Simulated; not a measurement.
**SnH4SO: geometry relaxation**

SnH4SO, computed with RKS PBE0-D4/def2-SVP.

The input holds or restrains some coordinates. Figures and captions count atoms from 1; the log counts them from 0 in places.

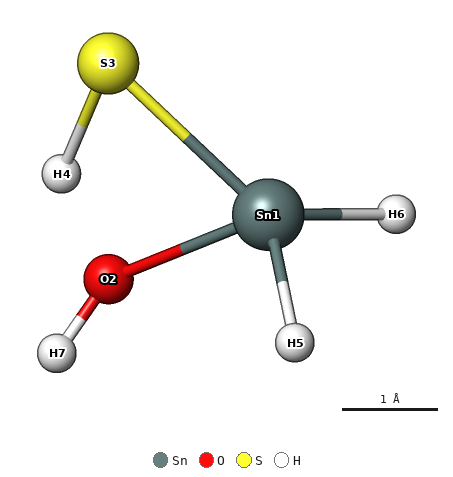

The input geometry (ball-and-stick view, seen at a tilt; atoms are numbered from 1 in the order of the input). Sticks mark near contacts. Bond lengths as drawn: H–O 0.96 Å, H–S 1.61 Å, H–Sn 1.74 to 1.75 Å, O–Sn 2.24 Å and S–Sn 2.33 Å.

The input
```yaml
crystal:
  periodic: [false, false, false]
  atoms:
    - {symbol: Sn, position_ang: [0.358500, 0.275600, 0.899400]}
    - {symbol: O, position_ang: [-0.845100, -0.394700, -0.865400]}
    - {symbol: S, position_ang: [1.833800, -0.834500, -0.519200]}
    - {symbol: H, position_ang: [0.370300, -0.819000, -1.184600]}
    - {symbol: H, position_ang: [0.107500, 2.005600, 0.963900]}
    - {symbol: H, position_ang: [-0.548800, -0.380900, 2.231300]}
    - {symbol: H, position_ang: [-1.276100, 0.147800, -1.525400]}
basis:
  gaussian: {orbitals: def2-SVP}
hamiltonian: {xc: pbe0, dispersion: d4}
relax: {f_tol: 0.04, max_steps: 150, escape_saddle: false, constraints: [{distance: [1, 3]}, {distance: [0, 1]}, {distance: [2, 3]}]}
```

Run as:
```bash
dft run in.yaml --threads 4 --pin off --events-out ev --progress --plain --max-ram 9574MiB
```

The program's output
```
Functional definition: PBE0
  name "PBE0"
  cite "Adamo & Barone, J. Chem. Phys. 110, 6158 (1999) doi:10.1063/1.478522"
  cite "Perdew, Burke & Ernzerhof, Phys. Rev. Lett. 77, 3865 (1996) doi:10.1103/PhysRevLett.77.3865"
  parent pbe
  parameter a = 0.25
  parameter kappa = 0.804
  parameter beta = 0.06672455060314922
  exchange = (1 - a)*pbe_x(kappa = kappa, mu = beta*pi^2/3) + a*exact_x
  correlation = pbe_c(beta = beta)
898 factors; integrals over basis functions are off by at most 3.6e-4 eV
mean field evaluation 1: about -18762.9475 eV, gradient 4.8e1 eV
mean field evaluation 2: about -18747.0454 eV, gradient 9.7e1 eV
mean field evaluation 4: about -18767.3531 eV, gradient 5.6e0 eV
mean field evaluation 8: about -18767.4487 eV, gradient 4.1e-2 eV
mean field -18767.44868273 eV, -689.6910180568 hartree, gradient 2.9e-5 eV, S^2 0.000000; 0 other end points of the search recorded, 0 dependent functions left out
the calculation of the forces begins
reference -18767.44870947 eV, -689.6910190395 hartree; 25, 25 occupied and 53, 53 virtual orbitals, 898 factors
relax step   1: F+E_penalty+E_count = -18767.56989764 eV  Δ(F+E_penalty+E_count) = +0.000e0 eV  max|allowed force component| = 7.701e-1 eV/Å  Δτ_max = 0.0000 Å  (24 SCF iters, accepted)
  distance O 1 - H 3 held at 1.326317 Å   reaction = +4.7210e-1 eV/Å
  distance Sn 0 - O 1 held at 2.238856 Å   reaction = +1.0953e0 eV/Å
  distance S 2 - H 3 held at 1.607741 Å   reaction = -1.8018e-1 eV/Å
these checks for a lower state are left out or cut short: starts, cluster_reference, orbital_swaps, neighbouring_geometries, increment
898 factors; integrals over basis functions are off by at most 3.6e-4 eV
mean field evaluation 16: about -18767.2841 eV, gradient 9.5e0 eV
mean field -18767.49706656 eV, -689.6927961298 hartree, gradient 1.2e-5 eV, S^2 0.000000; 0 other end points of the search recorded, 0 dependent functions left out
the calculation of the forces begins
reference -18767.49709354 eV, -689.6927971213 hartree; 25, 25 occupied and 53, 53 virtual orbitals, 898 factors
relax step   2: F+E_penalty+E_count = -18767.61805144 eV  Δ(F+E_penalty+E_count) = -4.815e-2 eV  max|allowed force component| = 5.137e-1 eV/Å  Δτ_max = 0.1826 Å  (28 SCF iters, accepted)
  distance O 1 - H 3 held at 1.326317 Å   reaction = -1.4537e-1 eV/Å
  distance Sn 0 - O 1 held at 2.238856 Å   reaction = +8.8352e-1 eV/Å
  distance S 2 - H 3 held at 1.607741 Å   reaction = -3.1654e-2 eV/Å
these checks for a lower state are left out or cut short: starts, cluster_reference, orbital_swaps, neighbouring_geometries, increment
898 factors; integrals over basis functions are off by at most 3.6e-4 eV
mean field -18767.55770641 eV, -689.6950246031 hartree, gradient 9.7e-6 eV, S^2 0.000000; 0 other end points of the search recorded, 0 dependent functions left out
the calculation of the forces begins
reference -18767.55773318 eV, -689.6950255869 hartree; 25, 25 occupied and 53, 53 virtual orbitals, 898 factors
relax step   3: F+E_penalty+E_count = -18767.67900693 eV  Δ(F+E_penalty+E_count) = -6.096e-2 eV  max|allowed force component| = 1.037e-1 eV/Å  Δτ_max = 0.0934 Å  (28 SCF iters, accepted)
  distance O 1 - H 3 held at 1.326317 Å   reaction = -5.3479e-2 eV/Å
  distance Sn 0 - O 1 held at 2.238856 Å   reaction = +1.0528e0 eV/Å
  distance S 2 - H 3 held at 1.607741 Å   reaction = -9.5548e-2 eV/Å
these checks for a lower state are left out or cut short: starts, cluster_reference, orbital_swaps, neighbouring_geometries, increment
898 factors; integrals over basis functions are off by at most 3.6e-4 eV
mean field evaluation 32: about -18767.5595 eV, gradient 4.6e-2 eV
mean field -18767.55953578 eV, -689.6950918311 hartree, gradient 2.0e-5 eV, S^2 0.000000; 0 other end points of the search recorded, 0 dependent functions left out
the calculation of the forces begins
reference -18767.55956250 eV, -689.6950928133 hartree; 25, 25 occupied and 53, 53 virtual orbitals, 898 factors
relax step   4: F+E_penalty+E_count = -18767.68086103 eV  Δ(F+E_penalty+E_count) = -1.854e-3 eV  max|allowed force component| = 6.505e-2 eV/Å  Δτ_max = 0.0188 Å  (27 SCF iters, accepted)
  distance O 1 - H 3 held at 1.326317 Å   reaction = -7.4619e-3 eV/Å
  distance Sn 0 - O 1 held at 2.238856 Å   reaction = +1.0540e0 eV/Å
  distance S 2 - H 3 held at 1.607741 Å   reaction = -1.1108e-1 eV/Å
these checks for a lower state are left out or cut short: starts, cluster_reference, orbital_swaps, neighbouring_geometries, increment
898 factors; integrals over basis functions are off by at most 3.6e-4 eV
mean field -18767.56077215 eV, -689.6951372670 hartree, gradient 1.9e-5 eV, S^2 0.000000; 0 other end points of the search recorded, 0 dependent functions left out
the calculation of the forces begins
reference -18767.56079884 eV, -689.6951382477 hartree; 25, 25 occupied and 53, 53 virtual orbitals, 898 factors
relax step   5: F+E_penalty+E_count = -18767.68216504 eV  Δ(F+E_penalty+E_count) = -1.304e-3 eV  max|allowed force component| = 2.776e-2 eV/Å  Δτ_max = 0.0278 Å  (26 SCF iters, accepted)
  distance O 1 - H 3 held at 1.326317 Å   reaction = +1.2932e-2 eV/Å
  distance Sn 0 - O 1 held at 2.238856 Å   reaction = +1.0502e0 eV/Å
  distance S 2 - H 3 held at 1.607741 Å   reaction = -1.2126e-1 eV/Å
```

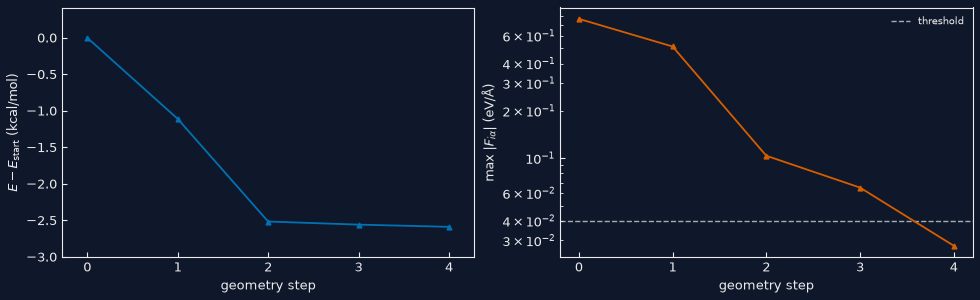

Progress of the restrained relaxation, step by step (the first geometry is step 0 here and step 1 in the log).

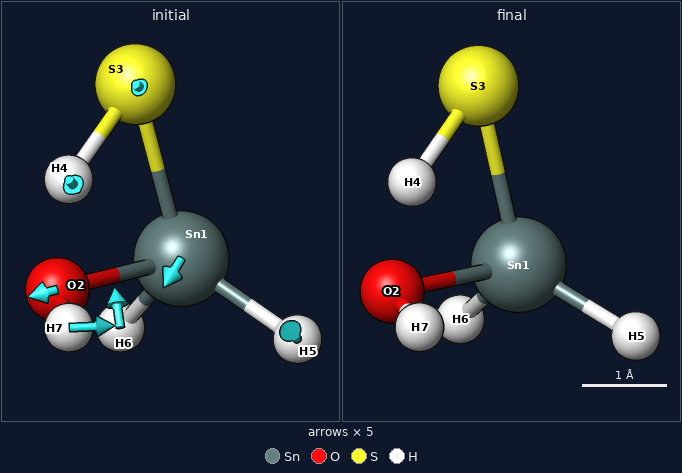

Before (left) and after (right) the restrained relaxation, at one scale (ball-and-stick view, seen at a tilt). The teal arrows give the displacements, magnified 5 times. H7 moves most after the best rigid fit: 0.11 Å. Largest moves by element: H 0.11 Å, Sn 0.09 Å, O 0.08 Å, S 0.05 Å. Among the contacts that change: Sn1–H5 1.749 → 1.715 Å, Sn1–H6 1.740 → 1.709 Å, O2–H7 0.957 → 0.968 Å, Sn1–S3 2.328 → 2.333 Å. Among the angles that change: Sn1–O2–H7 128.0° → 115.8°, H5–Sn1–H6 105.7° → 112.7°, S3–Sn1–H6 128.1° → 123.3°. After 4 geometry steps the energy has fallen by 2.59 kcal/mol. The largest force component goes from 0.77 to 0.028 eV/Å. (Atoms are counted from 1 in the order of the input.)

```
898 factors; integrals over basis functions are off by at most 3.6e-4 eV
mean field -18767.56077215 eV, -689.6951372670 hartree, gradient 1.9e-5 eV, S^2 0.000000; 1 other end points of the search recorded, 0 dependent functions left out
the calculation of the forces begins
reference -18767.56079884 eV, -689.6951382477 hartree; 25, 25 occupied and 53, 53 virtual orbitals, 898 factors
Total energy: -18767.68219172 eV, -689.6995993539 hartree
Atom 0 at     0.270040     0.276950     0.873148 Å, force    -0.563573    -0.316603    -0.822704 eV/Å
Atom 1 at    -0.898582    -0.443992    -0.895196 Å, force     0.550152     0.311746     0.848838 eV/Å
Atom 2 at     1.833211    -0.818182    -0.468196 Å, force     0.113426    -0.010944     0.028623 eV/Å
Atom 3 at     0.360816    -0.798048    -1.113547 Å, force    -0.128166     0.016463    -0.049498 eV/Å
Atom 4 at     0.116610     1.985411     0.864347 Å, force     0.002741     0.008741    -0.001484 eV/Å
Atom 5 at    -0.464509    -0.445370     2.237188 Å, force    -0.002340    -0.013747     0.008600 eV/Å
Atom 6 at    -1.217486     0.243131    -1.497743 Å, force     0.027760     0.004343    -0.012375 eV/Å
Dipole moment:    -0.439870     0.555757     0.274101 e Å
```

Trajectory as extended XYZ (Å, eV, eV/Å), 5 frames, from step=1 to step=5
```
7
Properties=species:S:1:pos:R:3:forces:R:3 step=1 energy=-18767.56990
Sn    0.3585    0.2756    0.8994   -1.3589   0.0931  -0.8207
O    -0.8451   -0.3947   -0.8654    0.8355  -0.3996   0.7728
S     1.8338   -0.8345   -0.5192    0.5281  -0.1466   0.0764
H     0.3703   -0.8190   -1.1846   -0.4150   0.3375   0.4498
H     0.1075    2.0056    0.9639    0.2823  -0.3328  -0.0740
H    -0.5488   -0.3809    2.2313    0.3635  -0.0430  -0.2100
H    -1.2761    0.1478   -1.5254   -0.2354   0.4914  -0.1943
7
Properties=species:S:1:pos:R:3:forces:R:3 step=2 energy=-18767.61805
Sn    0.2301    0.3012    0.8629   -0.2602  -0.4357  -0.5187
O    -0.9235   -0.4452   -0.9047    0.4483   0.7144   0.7082
S     1.8447   -0.8037   -0.4223   -0.2619   0.1521   0.0566
H     0.3616   -0.7438   -1.0402    0.0353  -0.3179  -0.5407
H     0.2076    2.0190    0.8400   -0.1777  -0.0851   0.0664
H    -0.4450   -0.5299    2.2121   -0.0560   0.2516  -0.1317
H    -1.2753    0.2023   -1.5478    0.2723  -0.2793   0.3598
7
Properties=species:S:1:pos:R:3:forces:R:3 step=3 energy=-18767.67901
Sn    0.2674    0.2895    0.8728   -0.5141  -0.4073  -0.8546
O    -0.8902   -0.4458   -0.8969    0.4526   0.4248   0.8127
S     1.8374   -0.8145   -0.4605    0.0540   0.0178   0.0381
H     0.3698   -0.7969   -1.1166   -0.0761   0.0298  -0.0339
H     0.1484    2.0024    0.8803   -0.0277  -0.0257  -0.0054
H    -0.4787   -0.4555    2.2218    0.0075   0.0360  -0.0110
H    -1.2541    0.2207   -1.5009    0.1037  -0.0753   0.0540
7
Properties=species:S:1:pos:R:3:forces:R:3 step=4 energy=-18767.68086
Sn    0.2714    0.2816    0.8733   -0.5627  -0.3348  -0.8342
O    -0.8930   -0.4428   -0.8964    0.5180   0.3330   0.8456
S     1.8367   -0.8162   -0.4649    0.0903  -0.0081   0.0295
H     0.3664   -0.7966   -1.1151   -0.1095   0.0286  -0.0522
H     0.1335    1.9920    0.8754   -0.0061  -0.0021  -0.0066
H    -0.4739   -0.4469    2.2294    0.0050  -0.0018   0.0027
H    -1.2409    0.2288   -1.5017    0.0651  -0.0147   0.0152
7
Properties=species:S:1:pos:R:3:forces:R:3 step=5 energy=-18767.68216
Sn    0.2700    0.2769    0.8731   -0.5636  -0.3166  -0.8227
O    -0.8986   -0.4440   -0.8952    0.5502   0.3117   0.8488
S     1.8332   -0.8182   -0.4682    0.1134  -0.0109   0.0286
H     0.3608   -0.7980   -1.1135   -0.1282   0.0165  -0.0495
H     0.1166    1.9854    0.8643    0.0027   0.0087  -0.0015
H    -0.4645   -0.4454    2.2372   -0.0023  -0.0137   0.0086
H    -1.2175    0.2431   -1.4977    0.0278   0.0043  -0.0124
```

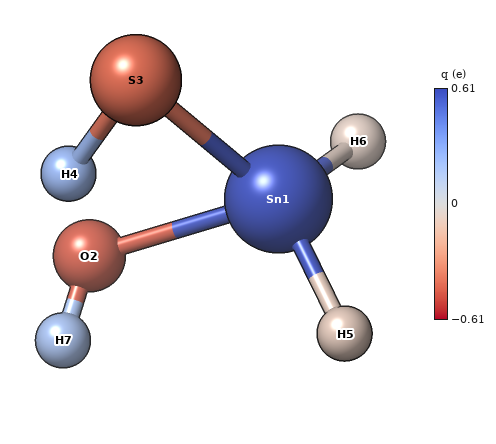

Mulliken charges, as the colour of each atom (ball-and-stick view, seen at a tilt; atoms are numbered from 1 in the order of the input; Mulliken charges depend strongly on the basis). By element: Sn +0.58, O −0.45, S −0.41 and H −0.08 to +0.23 e.

Summary

- outcome: converged under the restraints of the input
- total energy: −18767.6822 eV
- mean-field energy: −18767.5608 eV
- dispersion energy: −0.1214 eV
- SCF solution under orbital rotations: stable
- largest force (length of the vector) at the end, held atoms and coordinates included: 1.058 eV/Å
- dipole moment: 3.65 D
- hardware: 4 threads of Arm Neoverse V1, 23 GiB of memory available, shared host
- wall time: 6.5 s (CPU time 21 s)
- peak memory: 0.17 GiB
